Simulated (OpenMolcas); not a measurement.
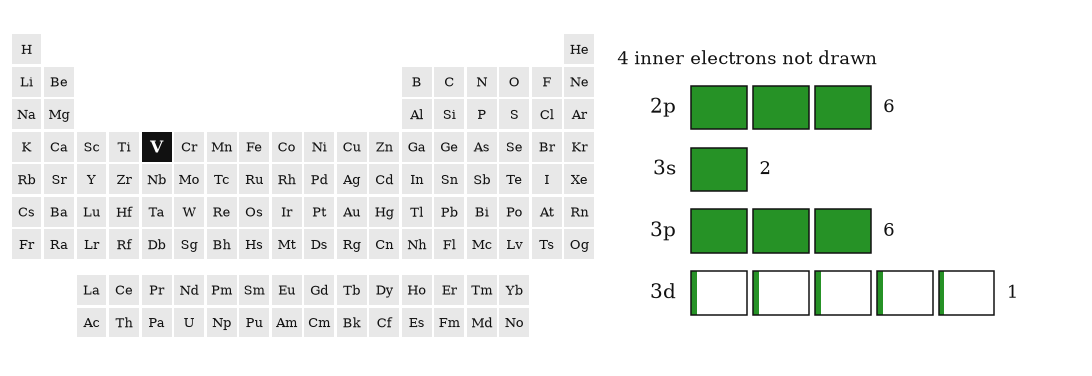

Fig. 1: Left, the place of vanadium in the periodic table; right, the outer shells of the leading configuration of the lowest level: a box for each of the 2l + 1 orbitals, shaded by the share of the shell that is filled, with the electron count at the right.

## V⁴⁺: multiconfigurational calculation

- system: V⁴⁺, among 5 point charges of −2 e at 1.85 Å, square pyramid (C4v), axial distortion 1.09, whose field is part of the energies.
- method: state-averaged CASSCF, active space 1 electron in the shell 3d, basis ANO-RCC-VTZP, DKH2 scalar Hamiltonian, spin-orbit coupling by RASSI with atomic mean-field integrals (OpenMolcas)

**Log (extracts)**
```
--- SEWARD ---
Basis set label: V.ANO-RCC...6S5P3D2F1G.

      Electronic valence basis set:
      ------------------
      Associated Effective Charge  23.000000 au
      Associated Actual Charge     23.000000 au
      Nuclear Model: Point charge

      Shell  nPrim  nBasis  Cartesian Spherical Contaminant
         s      21       6        X
         p      15       5        X
         d      10       3                 X
         f       6       2                 X
         g       4       1                 X
                  Relativistic Douglas-Kroll-Hess integrals:
                    - DKH order of Hamiltonian: 2
                    - DKH order of Properties : 0
                  Atomic mean-field integrals
--- RASSCF ---
Wave function specifications:
      -----------------------------

      Number of closed shell electrons          18
      Number of electrons in active shells       1
      Max number of holes in RAS1 space          0
      Max nr of electrons in RAS3 space          0
      Number of inactive orbitals                9
      Number of active orbitals                  5
      Number of secondary orbitals              45
      Spin quantum number                      0.5
      State symmetry                             1
Orbital specifications:
      -----------------------

      Symmetry species                           1
                                                 a
      Frozen orbitals                            0
      Inactive orbitals                          9
      Active orbitals                            5
      RAS1 orbitals                              0
      RAS2 orbitals                              5
      RAS3 orbitals                              0
      Secondary orbitals                        45
      Deleted orbitals                           0
      Number of basis functions                 59
      Number of CSFs                             5
      Number of root(s) required                 5
      Iter CI   SX   CI       RASSCF       Energy    max ROT     max BLB   max BLB  Level Ln srch  Step   QN
          iter iter root      energy       change     param      element    value   shift minimum  type update
 Nr of preliminary CI iterations:   1
        1   1   13    0  -955.67236922    0.00E+00   2.75E-01*   7  21 1 -5.48E-01*  0.44   0.00    SX    NO
        2   1   14    0  -955.96025382   -2.88E-01* -5.12E-02    9  26 1 -7.80E-02*  0.57   0.00    SX    NO
        3   1   13    0  -955.96793750   -7.68E-03*  1.01E-02    9  26 1 -1.12E-02*  0.57   0.00    SX    NO
        4   1   11    0  -955.96825313   -3.16E-04*  1.86E-03    9  26 1 -3.11E-03*  0.57   0.00    SX    NO
        5   1   10    0  -955.96827236   -1.92E-05* -8.15E-04    9  12 1  7.36E-04*  0.58   1.36    QN   YES
        6   1    7    0  -955.96827391   -1.55E-06* -6.77E-05    9  12 1  1.30E-04*  0.58   1.02    QN   YES
        7   1    6    0  -955.96827393   -1.31E-08* -2.94E-05    9  12 1  5.05E-05   0.58   1.52    QN   YES
        8   1    4    0  -955.96827393   -2.19E-09   1.48E-06    7  13 1 -5.42E-06   0.58   1.04    QN   YES
      Convergence after  8 iterations
        9   1    4    0  -955.96827393   -4.82E-11   1.48E-06    9  20 1  1.84E-06   0.58   1.04    QN   YES
      Natural orbitals and occupation numbers for root  1
      sym 1:   1.000000   0.000000   0.000000   0.000000   0.000000
      Natural orbitals and occupation numbers for root  2
      sym 1:  -0.000000   1.000000  -0.000000   0.000000   0.000000
      Natural orbitals and occupation numbers for root  3
      sym 1:  -0.000000   1.000000   0.000000  -0.000000   0.000000
::    RASSCF root number  1 Total energy:   -955.98669683
::    RASSCF root number  2 Total energy:   -955.98475263
::    RASSCF root number  3 Total energy:   -955.98475263
::    RASSCF root number  4 Total energy:   -955.95509560
::    RASSCF root number  5 Total energy:   -955.93007197
--- RASSI ---
SPIN-FREE ENERGIES:
  (Shifted by EMIN (a.u.) =       -955.9866968281)

 SF State       Relative EMIN(au)   Rel lowest level(eV)    D:o, cm**(-1)      L_eff

     1             0.0000000000        0.0000000000              0.0000         2.0
     2             0.0019442020        0.0529044316            426.7030         2.0
     3             0.0019442020        0.0529044316            426.7030         2.0
     4             0.0316012258        0.8599131603           6935.6674         2.0
     5             0.0566248617        1.5408409831          12427.7206         2.0
     Dipole printing threshold changed to   1.00000000E+00

++ Dipole transition strengths (spin-free states):
   -----------------------------------------------
     for osc. strength at least  1.00000000E+00

  ( Max oscillator strength is only    8.7932499822195401E-007 )
--
Eigenvalues of complex Hamiltonian:
   -----------------------------------
  (Shifted by EMIN (a.u.) =       -955.9866968281)

 SO State       Relative EMIN(au)   Rel lowest level(eV)    D:o, cm**(-1)     J-value

     1            -0.0008193391        0.0000000000              0.0000         1.6
     2            -0.0008193391        0.0000000000              0.0000         1.6
     3             0.0022088154        0.0824002829            664.6031         2.3
     4             0.0022088154        0.0824002829            664.6031         2.3
     5             0.0024661801        0.0894035326            721.0881         1.9
     6             0.0024661801        0.0894035326            721.0881         1.9
     7             0.0315725286        0.8814276242           7109.1932         1.2
     8             0.0315725286        0.8814276242           7109.1932         1.2
     9             0.0566863064        1.5648083318          12621.0304         1.2
    10             0.0566863064        1.5648083318          12621.0304         1.2
Weights of the five most important spin-orbit-free states for each spin-orbit state.

 SO State  Total energy (au)           Spin-free states, spin, and weights
 -------------------------------------------------------------------------------------------------------
    1        -0.000819       1 0.5  0.7294    2 0.5  0.1353    3 0.5  0.1353    5 0.5  0.0000    4 0.5  0.0000
    2        -0.000819       1 0.5  0.7294    2 0.5  0.1353    3 0.5  0.1353    5 0.5  0.0000    4 0.5  0.0000
    3         0.002209       3 0.5  0.3647    2 0.5  0.3647    1 0.5  0.2706    4 0.5  0.0000    5 0.5  0.0000
    4         0.002209       3 0.5  0.3647    2 0.5  0.3647    1 0.5  0.2706    4 0.5  0.0000    5 0.5  0.0000
    5         0.002466       2 0.5  0.4995    3 0.5  0.4995    4 0.5  0.0007    5 0.5  0.0002    1 0.5  0.0000
    6         0.002466       2 0.5  0.4995    3 0.5  0.4995    4 0.5  0.0007    5 0.5  0.0002    1 0.5  0.0000
    7         0.031573       4 0.5  0.9973    5 0.5  0.0020    3 0.5  0.0004    2 0.5  0.0004    1 0.5  0.0000
    8         0.031573       4 0.5  0.9973    5 0.5  0.0020    3 0.5  0.0004    2 0.5  0.0004    1 0.5  0.0000
    9         0.056686       5 0.5  0.9978    4 0.5  0.0020    2 0.5  0.0001    3 0.5  0.0001    1 0.5  0.0000
   10         0.056686       5 0.5  0.9978    4 0.5  0.0020    2 0.5  0.0001    3 0.5  0.0001    1 0.5  0.0000
 -------------------------------------------------------------------------------------------------------
```

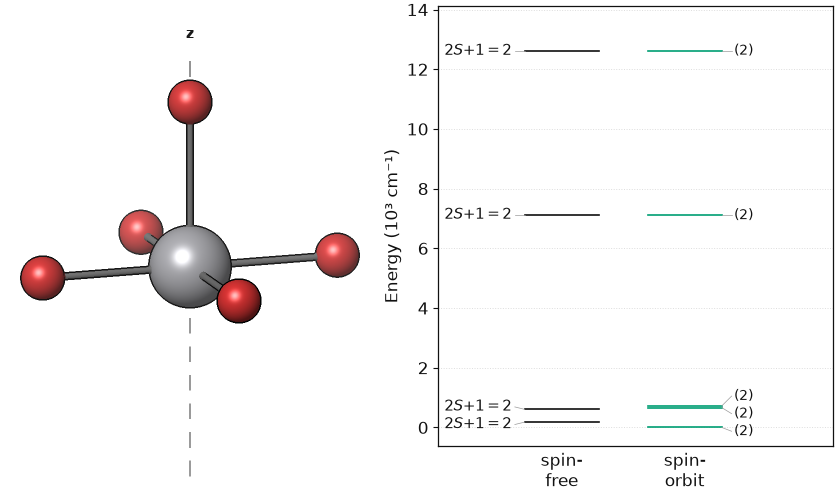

Fig. 2: V⁴⁺ (3d) among 5 point charges of −2 e at 1.85 Å, arranged as: square pyramid (C4v), axial distortion 1.09, with its levels. Labels give the representation in O, Td, D4 or D3 as the site allows (double group for half-integer spin) where it could be assigned and, in brackets, the degeneracy; spin-free states, where drawn, share the zero of the spin-orbit levels. The ground level is a Kramers doublet, 100 % from states of spin multiplicity 2. Its principal g values are 0.70, 0.70 and 1.46. The next level lies at 665 cm⁻¹.

**The input**
```
&GATEWAY
Coord
1

V 0.0 0.0 0.0
Basis=ANO-RCC-VTZP
Group=NoSym
NoMove
AngMom=0.0 0.0 0.0
AMFI
XField
5 Angstrom 0
1.850000 0.000000 0.000000 -2.000000
0.000000 1.850000 0.000000 -2.000000
-1.850000 0.000000 0.000000 -2.000000
0.000000 -1.850000 0.000000 -2.000000
0.000000 0.000000 2.016500 -2.000000
&SEWARD
&RASSCF
FileOrb=start.orb
Symmetry=1
Spin=2
nActEl=1 0 0
Inactive=9
Ras2=5
CIRoot=5 5 1
SDav=5
CIMx=300
Iter=120 100
PrWF=0.3
OrbListing=Nothing
MaxOrb=0
>>> COPY $Project.JobIph JOB001
&RASSI
NrOfJobIphs=1 5
1 2 3 4 5
IphNames
JOB001
EJob
SpinOrbit
DIPRint=1.0
SOCoupling=1000.0
Subsets=2
Property=9
'ANGMOM' 1 'ANGMOM' 2 'ANGMOM' 3 'MLTPL  1' 1 'MLTPL  1' 2 'MLTPL  1' 3
'AMFI' 1 'AMFI' 2 'AMFI' 3
SOProperty=3
'ANGMOM' 1 'ANGMOM' 2 'ANGMOM' 3
```

The file start.orb holds starting orbitals from an earlier step. A driver script formed the levels outside the program, from RASSI's spin-orbit matrix and the active-space energies, averaged over the components of each term or state.

Command:
```bash
OMP_NUM_THREADS=1 MOLCAS_MEM=1689 MOLCAS_PROJECT=a pymolcas a.inp > a.log  # once for each step of the input, in one work folder
```

**Results in brief**

- outcome: converged
- energy of the lowest spin-free term: −955.98670 hartree
- energy of the lowest spin-orbit level: −955.98752 hartree
- largest spread among components of a term: 0.0 cm⁻¹
- hardware: 1 CPU thread, shared host
- wall time: 2 s

**Notes**

To bear in mind: point charges lack covalency, field too small at true ligand charges.
